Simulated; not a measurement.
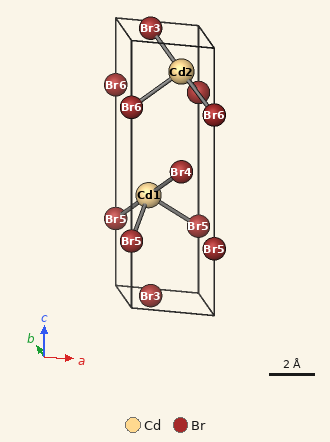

*The input geometry (ball-and-stick view of the cell of the calculation, seen slightly off an axis; atoms are numbered from 1 in the order of the input). An atom can appear more than once, as a periodic image.*

## Run report: CdBr$_{2}$, single-point calculation

System: CdBr$_{2}$ (P1, 6 atoms in the cell).
Method: DFT PBE, scalar-relativistic, plane waves, PAW, no spin polarisation.

The structure derives from an entry of the Crystallography Open Database. Figures and captions count atoms from 1; the log counts them from 0 in places.

### Input file
```yaml
crystal:
  lattice:
    - [3.985, 0.0, 0.0]
    - [-1.9925, 3.4511112341, 0.0]
    - [0.0, 0.0, 12.561]
  atoms:
    - { symbol: Cd, position: [0.3333333333, 0.6666666667, 0.375] }
    - { symbol: Cd, position: [0.6666666667, 0.3333333333, 0.875] }
    - { symbol: Br, position: [0.3584274362, 0.6666666667, 0.0] }
    - { symbol: Br, position: [0.6666666667, 0.3333333333, 0.5] }
    - { symbol: Br, position: [0.0, 0.0, 0.25] }
    - { symbol: Br, position: [0.0, 0.0, 0.75] }
basis:
  ecutwfc: 420
  fft_grid_basis: typed
kpoints:
  mp_grid: { grid: [9, 9, 2] }
hamiltonian:
  xc: pbe
  pseudopotentials: { kind: paw }
scf:
  occupations: { method: gaussian, width: 0.05 }
output:
  forces: true
  stress: true
  eigenvalues: true
  bader: true
  write_density: true
  volumetric_format: npy
```

Hardware: 2 threads of Arm Neoverse N1, 98 GiB of memory available, shared host.

Run as:
```bash
dft run input.yaml --threads 2 --pin off --max-ram 4096MiB --backend cpu --events-out ev --progress --plain --runs-dir out
```

### The program's output
```
Engine: dft, aarch64-unknown-linux-gnu
Pseudopotentials: kind: paw
Pseudopotential: Cd, paw, valence charge 20, recommended cutoff 420 eV (normal), Cd.paw
Pseudopotential: Br, paw, valence charge 7, recommended cutoff 420 eV (normal), Br.paw
Functional definition: PBE
  parameter kappa = 0.804
  parameter beta = 0.06672455060314922
  exchange = pbe_x(kappa = kappa, mu = beta*pi^2/3)
  correlation = pbe_c(beta = beta)
Crystal: 6 atoms, lattice volume = 172.747 Å³
Basis set: ecut = 420 eV, 3401 PW (Γ), exchange–correlation on 54×54×180 points (8 copies of the dense FFT grid, shifted against one another)
Bands: 41, of which v1, the nominal top of the filled ones, is band 34 counted from 1 (33 counted from 0)
Symmetry: 1 space group operations
Space group: P1 (ITA 1), of the structure as read, at distance tolerance 5.6e-5 Å
k-points: 82 of 162 (time reversal used)
Non-local potential: Cd, projectors of the file, l = 0: 3, l = 1: 2, l = 2: 2, l = 3: 1
Non-local potential: Br, projectors of the file, l = 0: 2, l = 1: 2, l = 2: 2
PAW form: soft (Blöchl's): semilocal exchange-correlation on the pseudo side does not see the compensation charge
PAW one-centre angular grid: Cd, 590 points (default); XC on 64 Gauss nodes
PAW one-centre angular grid: Br, 110 points (default); XC on 64 Gauss nodes
Initial density: superposition of atomic densities (neutral atoms: chi_scale 0, normalization atom), corrected by the library's trained network
Initial wavefunctions: pseudopotential atomic-orbital guess
Functional: x = pbe(κ = 0.804, μ = 0.2195149727645171), c = pbe(β = 0.06672455060314922)
SCF iter   1: F=—  HF=-27646.819050 eV  |F-HF|=—  |Δ(HF+E_count)|=         —  Δρ=7.43e-4  dr2=2.97e-3  ethr=1.77e-3  ⟨swp⟩=8.4  Hψ=15310  notcnv=0  defer=19
preconditioner: auto → Resta (q_TF=auto, 2.336 Å⁻¹)  ε∞=4.0  [insulator: Δε(μ)=2.842 eV  Ē_g=11.791 eV  σ=0.050 eV  W_gap=1.00  n_scr=38 (ndim 8)  ℏωp=20.4 eV  f_vac=0.087  D(μ)=0.00/eV (n_scr^D=0)  ε∞_Penn≈4.0]
SCF iter   2: F=—  HF=-27646.822769 eV  |F-HF|=—  |Δ(HF+E_count)|=   3.72e-3  Δρ=4.86e-4  dr2=7.71e-4  ethr=4.37e-6  ⟨swp⟩=3.5  Hψ=8022  notcnv=0  defer=67
SCF iter   3: F=—  HF=-27646.822664 eV  |F-HF|=—  |Δ(HF+E_count)|=   1.05e-4  Δρ=3.11e-4  dr2=2.60e-4  ethr=1.13e-6  ⟨swp⟩=1.6  Hψ=3561  notcnv=0  defer=2
automatic band count: iteration 3 solves 40 bands in place of 41: the levels show a gap, and the empty bands left out lie too high to hold charge; the band table lists the bands solved (type scf.n_extra_bands for more)
SCF iter   4: F=—  HF=-27646.822655 eV  |F-HF|=—  |Δ(HF+E_count)|=   8.65e-6  Δρ=7.40e-5  dr2=5.69e-6  ethr=3.82e-7  ⟨swp⟩=2.0  Hψ=4406  notcnv=0  defer=2
SCF iter   5: F=—  HF=-27646.822768 eV  |F-HF|=—  |Δ(HF+E_count)|=   1.13e-4  Δρ=4.37e-5  dr2=8.77e-6  ethr=8.37e-9  ⟨swp⟩=2.1  Hψ=5485  notcnv=0  defer=2
SCF iter   6: F=—  HF=-27646.822767 eV  |F-HF|=—  |Δ(HF+E_count)|=   1.49e-6  Δρ=1.78e-5  dr2=1.54e-6  ethr=8.37e-9  ⟨swp⟩=2.0  Hψ=4071  notcnv=0  defer=2
SCF iter   7: F=—  HF=-27646.822766 eV  |F-HF|=—  |Δ(HF+E_count)|=   2.62e-7  Δρ=5.26e-6  dr2=1.36e-7  ethr=2.26e-9  ⟨swp⟩=2.0  Hψ=4006  notcnv=0  defer=2
SCF iter   8: F=-27646.822766 eV  HF=-27646.822766 eV  |F-HF|=9.71e-10  |Δ(HF+E_count)|=   2.33e-8  Δρ=6.57e-7  dr2=2.85e-9  ethr=1.47e-10  ⟨swp⟩=8.4  Hψ=12439  notcnv=0
SCF 1 converged in 8 iterations: F = -27646.822766 eV  dr2 = 2.85e-9
  greatest PAW one-centre occupation: 1.000 electrons in one spin orbital (limit 2), on the Cd atom at site 1 (counted from 0), in its partial waves of l = 0
SCF converged after 8 iterations
Free energy (F): -27646.822766 eV
Harris-Foulkes:  -27646.822766 eV  (|F-HF|=9.71e-10)
Internal energy: -27646.822766 eV  (E = F + TS)
E sigma→0 (E₀):  -27646.822766 eV
Fermi energy:    5.661756 eV
--- Per-component energies (eV) ---
  E_band       = -1133.152010
  E_kinetic    = 1542.611781
  E_local      = -10333.260936  (includes V_loc(G=0)·N_el)
  E_nonlocal   = 351.534336
  E_hartree    = 4646.404234
  E_xc         = -1409.376526
  E_vxc        = -854.878774  (∫ρ·V_xc dr)
  E_paw        = -17156.630773  (= ΣΔE_a)
  E_vpaw       = -1131.969813  (= ΣTr[D̂ρ^β])
  E_aug_tail   = 0.000027  (compensation charges beyond the density's cutoff)
  E_ewald      = -5288.104910
  E_smearing   = -0.000000  (= −TS)
  E_closure    = -0.000000  (closes the sum)
  Σ components = -27646.822766   (vs F -27646.822766, Δ=0.00e0)
--- Forces (eV/Å), atoms counted from 1 ---
  atom   1  Cd    -0.00044645    -0.00013494     0.00199460
  atom   2  Cd     0.15103136    -0.02594931    -0.02817285
  atom   3  Br    -0.16888483     0.01923539     0.09513801
  atom   4  Br     0.00107581     0.00002603     0.06391904
  atom   5  Br     0.00930112     0.00090548    -0.06429870
  atom   6  Br     0.00792280     0.00591741    -0.06858419
  max |Σ_I F_I| component: 4.09e-6 eV/Å
--- Stress (GPa, compression-positive) ---
        2.140677      -0.026296      -0.216422
       -0.026296       2.129372       0.022550
       -0.216422       0.022551       2.025918
  P = ⅓ Tr σ = 2.0987 GPa (20.987 kbar)
--- Band table (eV; the first three rows and the last of 82) ---
  k-point 0: bands = ["-96.4814", "-96.4784", "-57.5667", "-57.5603", "-57.5595", "-57.5593", "-57.5574", "-57.5565", "-9.5640", "-9.4054", "-9.1444", "-8.9552", "-2.7447", "-2.7223", "-2.7223", "-2.7084", "-2.5941", "-2.5670", "-2.4298", "-2.4262", "-2.4240", "-2.4239", "0.8167", "1.4396", "2.8008", "3.6540", "3.7050", "3.7836", "3.8535", "4.0812", "4.0908", "4.1156", "4.2289", "4.2397", "7.0827", "8.3434", "9.6126", "9.6416", "12.2564", "12.3447"]
  k-point 1: bands = ["-96.4814", "-96.4784", "-57.5667", "-57.5603", "-57.5595", "-57.5593", "-57.5574", "-57.5565", "-9.5028", "-9.4993", "-9.0348", "-9.0323", "-2.7447", "-2.7223", "-2.7223", "-2.7084", "-2.5823", "-2.5783", "-2.4298", "-2.4262", "-2.4240", "-2.4239", "1.0611", "1.0635", "3.4606", "3.4610", "3.6819", "3.7374", "3.7419", "3.7968", "4.1538", "4.1717", "4.1831", "4.1982", "7.7197", "7.7201", "9.6558", "9.6587", "12.2982", "12.3707"]
  k-point 2: bands = ["-96.4814", "-96.4784", "-57.5667", "-57.5604", "-57.5595", "-57.5594", "-57.5574", "-57.5565", "-9.5135", "-9.3610", "-9.1286", "-8.9502", "-2.7247", "-2.7055", "-2.6990", "-2.6867", "-2.5703", "-2.5467", "-2.4379", "-2.4322", "-2.4261", "-2.4240", "0.8596", "1.3492", "2.8561", "3.3277", "3.4379", "3.5633", "3.6981", "3.7632", "3.9124", "4.0725", "4.1691", "4.2356", "7.5757", "8.4702", "10.0829", "10.1020", "11.7878", "12.0274"]
  k-point 81: bands = ["-96.4814", "-96.4784", "-57.5672", "-57.5604", "-57.5601", "-57.5596", "-57.5575", "-57.5564", "-9.0935", "-9.0857", "-8.9675", "-8.9620", "-2.6645", "-2.6414", "-2.5829", "-2.5724", "-2.4516", "-2.4498", "-2.3821", "-2.3807", "-2.3438", "-2.3428", "0.7853", "0.8218", "1.6661", "1.6898", "2.5888", "2.6177", "2.8974", "2.9569", "3.6629", "3.7143", "4.0556", "4.0846", "8.3203", "8.3548", "10.6536", "10.7306", "12.1514", "12.2224"]
--- Bader charges: 6 sites ---
  site symbol  charge [e]  shift [e]
     0     Cd      0.9811     0.0010
     1     Cd      0.9805     0.0011
     2     Br     -0.4899     0.0006
     3     Br     -0.4906     0.0005
     4     Br     -0.4905     0.0005
     5     Br     -0.4905     0.0005
  estimated error of the sums over rays = 3.8e-4 e
```

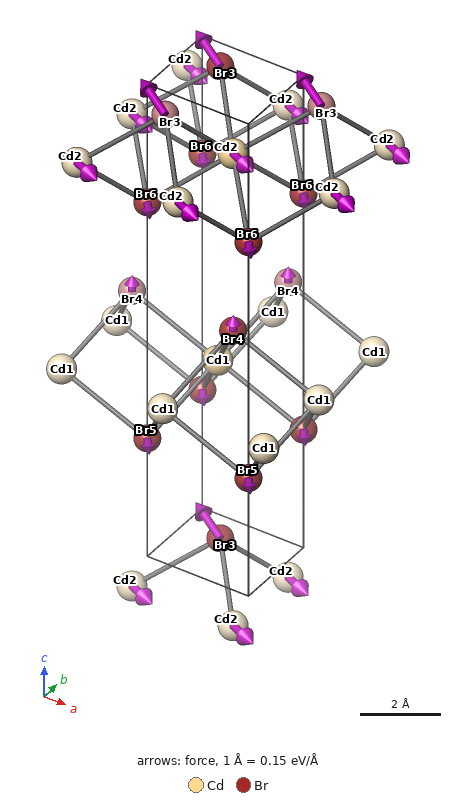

*Forces on the atoms as pink arrows (ball-and-stick view of the cell of the calculation, seen slightly off an axis; neighbours outside the cell are drawn fainter; atoms are numbered from 1 in the order of the input); the smallest are left out.*

The largest act on Br3 (0.19 eV/Å); Cd2 (0.16 eV/Å); Br6 (0.07 eV/Å); Br4, Br5 (0.06 eV/Å). The geometry is not a stationary point of this energy.

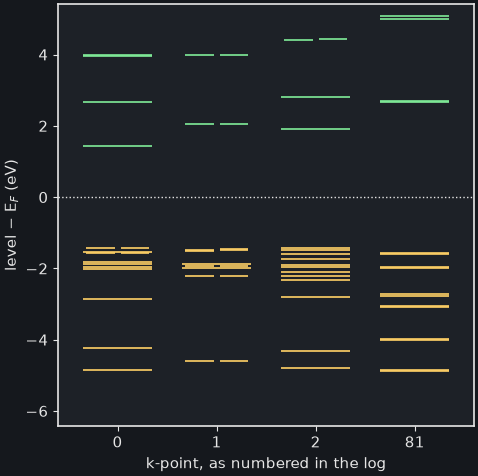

*Kohn–Sham levels near the Fermi level (dotted) at the few k-points that the log prints; levels within 0.02 eV of each other stand side by side.*

Among these points the highest filled and lowest empty levels are 2.84 eV apart, which is the gap on the mesh.

### Key numbers

| quantity | value |
| --- | --- |
| outcome | converged |
| space group (tolerance 0.01 Å) | P1 (1) |
| electrons treated | 68 |
| free energy | −27646.8228 eV |
| Fermi energy | 5.662 eV |
| gap on the k-point mesh | 2.84 eV |
| pressure | 2.10 GPa |
| largest force (length of the vector) | 0.195 eV/Å |
| wall time | 66 s (CPU time 2.2 min) |
| peak memory | 0.64 GiB |
